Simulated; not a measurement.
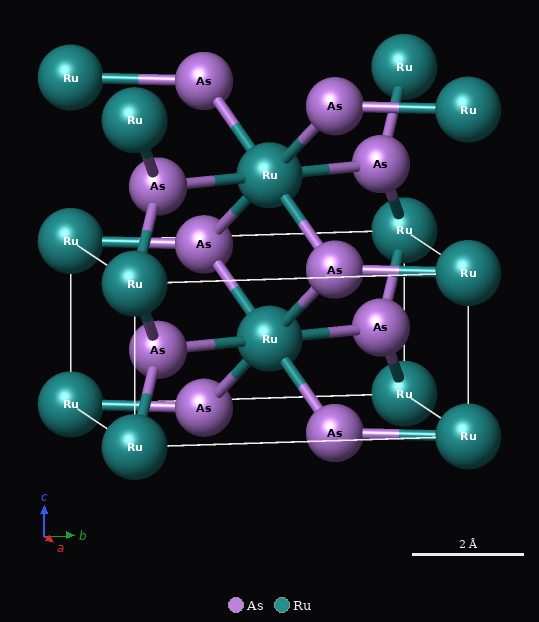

The input geometry (ball-and-stick view of the cell of the calculation, repeated 1 × 1 × 2, seen slightly off an axis). An atom can appear more than once, as a periodic image.

# RuAs₂: single-point calculation (part 1 of 2)

RuAs₂ (6 atoms in the cell), computed with DFT, HSE06, plane waves, PAW, no spin polarisation (unnamed code).

The structure derives from a Materials Project entry. The geometry comes from this level: r2SCAN. Figures and captions count atoms from 1; the log counts them from 0 in places.

**The program's output**
```
Warning: output.stress: scf.convergence.dr2_threshold = 1e-7 eV (the SCF's general default) is looser than the 6e-10 eV advised for a printed stress (1e-10 eV for each atom of the cell: 6). What an SCF threshold leaves in a stress goes as its square root, and in the free energy as the threshold itself, and one threshold admits the most on a small cell: of the crystals measured, under no hybrid functional and no lock of the moments, on runs that ended without the residual-converged pass, on stresses that held no estimate of that error, the worst erred by over 100 MPa in a component at 1e-7 eV an atom and by under 5 at 1e-10. Set scf.convergence.dr2_threshold to 6e-10 eV or tighter. The threshold is an SCF's pass mark: one that does not reach it within its budget of iterations ends unconverged, or closes short of it on a stop that the run arms, and scf.convergence.dr2_threshold's page says what that costs each kind of run
Warning: output.stress: scf.exx.energy_threshold = 1e-6 eV is looser than the 6e-8 eV advised for a stress under a hybrid functional (1e-8 eV for each atom of the cell: 6). Every SCF of the exchange loop can meet its threshold on dr2 while the loop round them stops early: no threshold on dr2 bounds what that leaves in the stress. Set scf.exx.energy_threshold to 6e-8 eV or tighter. The threshold is the loop's pass mark: a loop that does not reach it within its budget of cycles ends unconverged, and scf.exx.energy_threshold's page has the law
scf.n_extra_bands = 5 over 46 filled bands (N_el = 92.0): the run solves 51 bands
Engine: dft, aarch64-unknown-linux-gnu
Pseudopotentials: kind: paw
Pseudopotential: As, paw, valence charge 15, recommended cutoff 420 eV (normal), As.paw
Pseudopotential: Ru, paw, valence charge 16, recommended cutoff 420 eV (normal), Ru.paw
Functional definition: HSE06
  parameter a = 0.25
  parameter omega = 0.11/bohr
  exchange = pbe_x - a*pbe_x_sr(omega) + a*exact_x_sr(omega)
  correlation = pbe_c
davidson cushion auto → on  (no smearing: the cushion is to keep the highest requested band from converging to the state above it; pin scf.eigensolver.cushion to override)
Crystal: 6 atoms, lattice volume = 101.150 Å³
Basis set: ecut = 420 eV, 1973 PW (Γ), exchange–correlation on 80×90×48 points (8 copies of the dense FFT grid, shifted against one another)
Bands: 51, of which v1, the nominal top of the filled ones, is band 46 counted from 1 (45 counted from 0)
Symmetry: 8 space group operations
Space group: Pnnm (ITA 58), of the structure as read, at distance tolerance 4.7e-5 Å
k-points: 24 of 48
Non-local potential: As, projectors of the file, l = 0: 2, l = 1: 2, l = 2: 3, l = 3: 1
Non-local potential: Ru, projectors of the file, l = 0: 3, l = 1: 2, l = 2: 2, l = 3: 1
PAW form: soft (Blöchl's): semilocal exchange-correlation on the pseudo side does not see the compensation charge
PAW frozen core: As, regenerated for the run's functional, and the local potential with it (the file was generated under x = pbe(κ = 0.804, μ = 0.2195149727645171), c = pbe(β = 0.06672455060314922))
PAW frozen core: Ru, regenerated for the run's functional, and the local potential with it (the file was generated under x = pbe(κ = 0.804, μ = 0.2195149727645171), c = pbe(β = 0.06672455060314922))
PAW one-centre angular grid: As, 590 points (default); XC on 64 Gauss nodes
PAW one-centre angular grid: Ru, 590 points (default); XC on 64 Gauss nodes
Initial density: superposition of atomic densities (neutral atoms: chi_scale 0, normalization atom), corrected by the library's trained network
Initial wavefunctions: pseudopotential atomic-orbital guess
Functional: x = pbe(κ = 0.804, μ = 0.2195149727645171), c = pbe(β = 0.06672455060314922), warm-up for x = pbe(κ = 0.804, μ = 0.2195149727645171) + 0.25 (exact − pbe) at short range (hse, ω = 0.20786987370883472 Å⁻¹), c = pbe(β = 0.06672455060314922); HSE06 as pw.x's `hse` composes it (authors' and Libxc's form: `xc: wpbeh`)
SCF iter   1: F=—  HF=-31184.141154 eV  |F-HF|=—  |Δ(HF+E_count)|=         —  Δρ=3.59e-3  dr2=7.28e-3  ethr=1.77e-3  ⟨swp⟩=5.1  Hψ=4907  notcnv=0
preconditioner: auto → none  [insulator: Δε(μ)=0.566 eV  Ē_g=6.958 eV  n_scr=38 (ndim 8)  ℏωp=22.2 eV  f_vac=0.000]
SCF iter   2: F=—  HF=-31184.142461 eV  |F-HF|=—  |Δ(HF+E_count)|=   1.31e-3  Δρ=2.54e-3  dr2=1.01e-2  ethr=7.91e-6  ⟨swp⟩=3.5  Hψ=3378  notcnv=0
SCF iter   3: F=—  HF=-31184.141964 eV  |F-HF|=—  |Δ(HF+E_count)|=   4.97e-4  Δρ=1.92e-3  dr2=5.46e-3  ethr=7.91e-6  ⟨swp⟩=3.0  Hψ=3104  notcnv=0
SCF iter   4: F=—  HF=-31184.141436 eV  |F-HF|=—  |Δ(HF+E_count)|=   5.28e-4  Δρ=8.69e-4  dr2=9.71e-4  ethr=5.94e-6  ⟨swp⟩=2.0  Hψ=2712  notcnv=0
iter 5 solved again at ethr=4.28e-8 eV; its pass at ethr=1.06e-6 eV (dr2=3.93e-5 eV) is discarded
SCF iter   5: F=—  HF=-31184.141375 eV  |F-HF|=—  |Δ(HF+E_count)|=   6.14e-5  Δρ=1.88e-4  dr2=3.90e-5  ethr=4.28e-8  ⟨swp⟩=3.0  Hψ=5572  notcnv=0
SCF iter   6: F=-31184.141375 eV  HF=-31184.141376 eV  |F-HF|=7.38e-7  |Δ(HF+E_count)|=   1.37e-6  Δρ=2.73e-5  dr2=9.85e-7  ethr=4.24e-8  ⟨swp⟩=3.0  Hψ=2820  notcnv=0
SCF 1 stopped early in 6 iterations: F = -31184.141375 eV  dr2 = 9.85e-7
  greatest PAW one-centre occupation: 0.999 electrons in one spin orbital (limit 2), on the As atom at site 3 (counted from 0), in its partial waves of l = 2
Initial density: handed on by an earlier stage of this run
Initial wavefunctions: those handed on with the density
Functional: x = pbe(κ = 0.804, μ = 0.2195149727645171) + 0.25 (exact − pbe) at short range (hse, ω = 0.20786987370883472 Å⁻¹), c = pbe(β = 0.06672455060314922); HSE06 as pw.x's `hse` composes it (authors' and Libxc's form: `xc: wpbeh`)
Exchange kernel: α = 0.2500, screened, ω = 0.2079 Å⁻¹, Wigner–Seitz truncation, v(0) = 1025.2183 eV·Å³, q-mesh 4×2×6, nearest image of the exchange supercell L = 12.41 Å, pair-density grid 30×32×18, without the augmentation charges, whose exchange is taken in its separable form by FFT convolution over the k-point mesh (sized by the pseudopotential files, 40×45×24 at the most), smooth part of the exact exchange by density-matrix convolution
Frozen-core exchange: fock
SCF iter   1: F=—  HF=-31193.061891 eV  |F-HF|=—  |Δ(HF+E_count)|=         —  Δρ=1.03e-2  dr2=4.70e-2  ethr=1.07e-8  ⟨swp⟩=7.8  Hψ=7391  notcnv=0
preconditioner: auto → none  [insulator: Δε(μ)=1.117 eV  Ē_g=8.171 eV  n_scr=38 (ndim 8)  ℏωp=22.2 eV  f_vac=0.000]
SCF iter   2: F=—  HF=-31193.026651 eV  |F-HF|=—  |Δ(HF+E_count)|=   3.52e-2  Δρ=4.64e-3  dr2=1.35e-2  ethr=1.07e-8  ⟨swp⟩=5.1  Hψ=6134  notcnv=0
SCF iter   3: F=—  HF=-31193.026917 eV  |F-HF|=—  |Δ(HF+E_count)|=   2.66e-4  Δρ=3.25e-3  dr2=2.13e-2  ethr=1.07e-8  ⟨swp⟩=5.1  Hψ=5565  notcnv=0
SCF iter   4: F=—  HF=-31193.023791 eV  |F-HF|=—  |Δ(HF+E_count)|=   3.13e-3  Δρ=1.17e-3  dr2=7.51e-3  ethr=1.07e-8  ⟨swp⟩=5.0  Hψ=5527  notcnv=0
SCF iter   5: F=—  HF=-31193.070368 eV  |F-HF|=—  |Δ(HF+E_count)|=   4.66e-2  Δρ=2.45e-3  dr2=1.65e-3  ethr=1.07e-8  ⟨swp⟩=5.1  Hψ=5848  notcnv=0
SCF iter   6: F=—  HF=-31193.069772 eV  |F-HF|=—  |Δ(HF+E_count)|=   5.96e-4  Δρ=6.41e-4  dr2=6.99e-4  ethr=1.07e-8  ⟨swp⟩=4.0  Hψ=5057  notcnv=0
SCF iter   7: F=—  HF=-31193.072859 eV  |F-HF|=—  |Δ(HF+E_count)|=   3.09e-3  Δρ=7.13e-4  dr2=1.58e-4  ethr=1.07e-8  ⟨swp⟩=4.4  Hψ=4940  notcnv=0
SCF iter   8: F=—  HF=-31193.072817 eV  |F-HF|=—  |Δ(HF+E_count)|=   4.22e-5  Δρ=5.09e-5  dr2=6.31e-5  ethr=1.07e-8  ⟨swp⟩=3.0  Hψ=3457  notcnv=0
SCF iter   9: F=-31193.073113 eV  HF=-31193.073117 eV  |F-HF|=3.79e-6  |Δ(HF+E_count)|=   3.00e-4  Δρ=2.10e-4  dr2=1.37e-5  ethr=5.79e-10  ⟨swp⟩=5.1  Hψ=5113  notcnv=0
SCF 2 stopped early in 9 iterations: F = -31193.073113 eV  dr2 = 1.37e-5
  Residual-converged pass: ⟨swp⟩=2.9  Hψ=2851  notcnv=0  max |occ|·‖R‖ = 6.4e-6 eV (tolerance 6.7e-6 eV)  dr2=1.37e-5  dr2_onsite=8.34e-7  max |Δocc| = 0.0e0
hybrid outer 1: dexx = +6.581e-2 eV, tail = 4.67e-4 eV
Exchange kernel: α = 0.2500, screened, ω = 0.2079 Å⁻¹, Wigner–Seitz truncation, v(0) = 1025.2183 eV·Å³, q-mesh 4×2×6, nearest image of the exchange supercell L = 12.41 Å, pair-density grid 30×32×18, without the augmentation charges, whose exchange is taken in its separable form by FFT convolution over the k-point mesh (sized by the pseudopotential files, 40×45×24 at the most), smooth part of the exact exchange by density-matrix convolution
Frozen-core exchange: fock
SCF iter   1: F=—  HF=-31193.074093 eV  |F-HF|=—  |Δ(HF+E_count)|=         —  Δρ=1.42e-4  dr2=1.08e-5  ethr=2.54e-6  ⟨swp⟩=3.0  Hψ=2775  notcnv=0
preconditioner: auto → none  [insulator: Δε(μ)=1.165 eV  Ē_g=8.197 eV  n_scr=38 (ndim 8)  ℏωp=22.2 eV  f_vac=0.000]
SCF iter   2: F=—  HF=-31193.074097 eV  |F-HF|=—  |Δ(HF+E_count)|=   4.72e-6  Δρ=3.92e-5  dr2=2.68e-6  ethr=8.74e-9  ⟨swp⟩=4.0  Hψ=4654  notcnv=0
SCF iter   3: F=—  HF=-31193.074102 eV  |F-HF|=—  |Δ(HF+E_count)|=   4.84e-6  Δρ=2.46e-5  dr2=1.96e-7  ethr=4.67e-10  ⟨swp⟩=4.2  Hψ=3943  notcnv=0
SCF iter   4: F=—  HF=-31193.074103 eV  |F-HF|=—  |Δ(HF+E_count)|=   3.80e-7  Δρ=1.07e-5  dr2=4.93e-8  ethr=1.46e-10  ⟨swp⟩=4.4  Hψ=3145  notcnv=0  defer=3
SCF iter   5: F=-31193.074103 eV  HF=-31193.074103 eV  |F-HF|=2.82e-9  |Δ(HF+E_count)|=   7.16e-8  Δρ=2.04e-6  dr2=2.40e-9  ethr=4.59e-11  ⟨swp⟩=4.3  Hψ=3759  notcnv=0  defer=2
SCF 3 converged in 5 iterations: F = -31193.074103 eV  dr2 = 2.40e-9
  Residual-converged pass: ⟨swp⟩=3.0  Hψ=2949  notcnv=0  max |occ|·‖R‖ = 7.6e-7 eV (tolerance 7.7e-7 eV)  dr2=2.43e-9  dr2_onsite=2.47e-9  max |Δocc| = 0.0e0
hybrid outer 2: dexx = +8.911e-6 eV, tail = 1.86e-7 eV, Δε = 3.43e-3 eV (about 1.20e-4 eV left of the loop's levels), ΔF = 7.09e-3 eV/Å (tail 1.41e-3)
Exchange kernel: α = 0.2500, screened, ω = 0.2079 Å⁻¹, Wigner–Seitz truncation, v(0) = 1025.2183 eV·Å³, q-mesh 4×2×6, nearest image of the exchange supercell L = 12.41 Å, pair-density grid 30×32×18, without the augmentation charges, whose exchange is taken in its separable form by FFT convolution over the k-point mesh (sized by the pseudopotential files, 40×45×24 at the most), smooth part of the exact exchange by density-matrix convolution
Frozen-core exchange: fock
SCF iter   1: F=—  HF=-31193.074104 eV  |F-HF|=—  |Δ(HF+E_count)|=         —  Δρ=6.95e-6  dr2=1.02e-8  ethr=1.01e-9  ⟨swp⟩=4.0  Hψ=2922  notcnv=0
SCF iter   2: F=-31193.074104 eV  HF=-31193.074104 eV  |F-HF|=2.15e-9  |Δ(HF+E_count)|=   1.09e-8  Δρ=4.69e-6  dr2=4.29e-9  ethr=9.19e-12  ⟨swp⟩=4.5  Hψ=3994  notcnv=0  defer=3
SCF 4 converged in 2 iterations: F = -31193.074104 eV  dr2 = 4.29e-9
  Residual-converged pass: ⟨swp⟩=2.0  Hψ=2549  notcnv=0  max |occ|·‖R‖ = 1.1e-6 eV (tolerance 1.2e-6 eV)  dr2=4.29e-9  dr2_onsite=4.17e-10  max |Δocc| = 0.0e0
  greatest PAW one-centre occupation: 0.999 electrons in one spin orbital (limit 2), on the As atom at site 1 (counted from 0), in its partial waves of l = 2
```

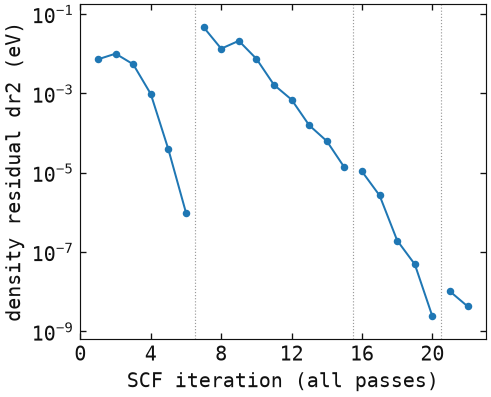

Convergence of the self-consistent field: density residual dr2 against the SCF iteration. The run starts with a semilocal functional; after that each stretch between dotted lines is one SCF of the hybrid functional between two exact rebuilds of the exchange operator by the outer loop. Early passes are stopped at a loose threshold. The passes take 6, 9, 5 and 2 iterations.

```
hybrid outer 3: dexx = +1.602e-8 eV, tail = 9.53e-9 eV, Δε = 1.77e-4 eV (about 5.35e-5 eV left of the loop's levels), ΔF = 2.08e-5 eV/Å (tail 2.08e-4)
NSCF: frozen V_eff on 11 k-points
hybrid SCF converged: 3 outer / 16 inner (+6 warm-up), last move |dexx| = 1.60e-8 eV, tail = 9.53e-9 eV
Stability not checked: this state was not tested for a lower state beside it, because the functional holds exact exchange (a hybrid, or Hartree-Fock), whose exchange loop this test does not read (fock_operator; see scf.lower_state_search)
Free energy (F): -31193.074104 eV
Frozen-core exchange: fock
Harris-Foulkes:  -31193.074104 eV  (|F-HF|=2.15e-9)
Internal energy: -31193.074104 eV  (E = F + TS)
E sigma→0 (E₀):  -31193.074104 eV
Fermi energy:    14.476120 eV
--- Per-component energies (eV) ---
  E_band       = -1243.272233
  E_kinetic    = 1442.601665
  E_local      = -8958.158779  (includes V_loc(G=0)·N_el)
  E_nonlocal   = -1997.238159
  E_hartree    = 4417.173204
  E_xc         = -562.734870
  E_vxc        = -636.810115  (∫ρ·V_xc dr)
  E_exx        = -355.664497  (= α·E_x^exact, valence–valence)
  E_paw        = -14050.556654  (= ΣΔE_a)
  E_vpaw       = 783.317684  (= ΣTr[D̂ρ^β])
  E_aug_tail   = -0.000357  (compensation charges beyond the density's cutoff)
  E_ewald      = -11124.473929
  E_core_change = -4.021727  (= ΣΔE_core)
  E_smearing   = -0.000000  (= −TS)
  E_closure    = 0.000000  (closes the sum)
  Σ components = -31193.074104   (vs F -31193.074104, Δ=0.00e0)
--- Forces (eV/Å), atoms counted from 1 ---
  atom   1  As    -0.08030297     0.03614649     0.00000000
  atom   2  As     0.08030297    -0.03614649     0.00000000
  atom   3  As     0.08030297     0.03614649     0.00000000
  atom   4  As    -0.08030297    -0.03614649     0.00000000
  atom   5  Ru     0.00000000     0.00000000     0.00000000
  atom   6  Ru     0.00000000     0.00000000     0.00000000
  max |Σ_I F_I| component: 1.39e-17 eV/Å
```

The HSE06 single point behind this (6 atoms in its input) took 2.1 min of wall time on 4 threads of Arm Neoverse V1, with a peak memory of 2.3 GiB. Command: `dft run input.yaml --threads 4 --pin off --max-ram 5529MiB --backend cpu --events-out ev --progress --plain --runs-dir out`. The host was shared, and the unnamed code was a development build.
